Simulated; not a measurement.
# ZnS: infrared lines

Wurtzite-2H (ZnS, space group P6₃mc, No. 186), with a = 3.738 Å and c = 6.143 Å. The modes were computed with LDA by linear response, at the computed lattice constants. Each line is drawn with a width of 10 cm⁻¹, chosen for the plot; the lines are those of transverse modes, and the longitudinal ones of polar modes lie higher.

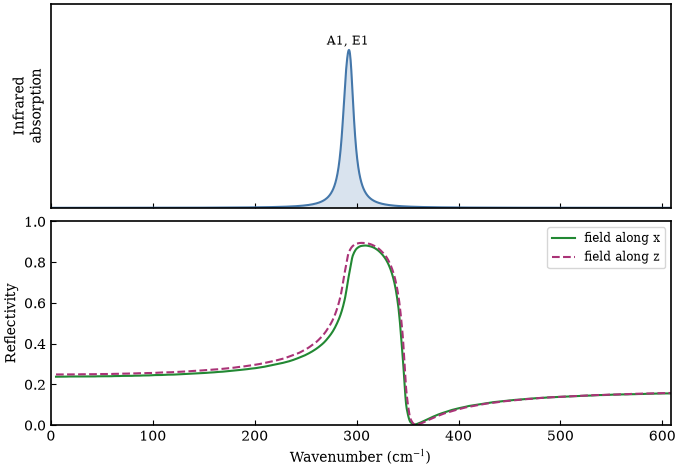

Of the 12 modes at the zone centre three are acoustic. The other 9 lie at six frequencies. The strongest infrared line is the E1 one at 293.5 cm⁻¹. With the field along x more than 80 % of the light is reflected from about 295 to 330 cm⁻¹: the reststrahlen band. The reflectivity treats each mode as an oscillator whose damping is assumed to be 2 % of its frequency.

| frequency (cm⁻¹) | modes | infrared (strongest = 100) |
| --- | --- | --- |
| 70.6 | 2 | 0 |
| 199.8 | 1 | 0 |
| 289.4 | 1 | 56 |
| 293.5 | 2 | 100 |
| 299.1 | 2 | 0 |
| 348.9 | 1 | 0 |

Cost of the run (DFPT phonons, LDA, ZnS, 4 atoms, k-mesh 9×9×6, cutoff 420 eV): 81 s of wall time on 4 threads of Arm Neoverse V2, shared host.
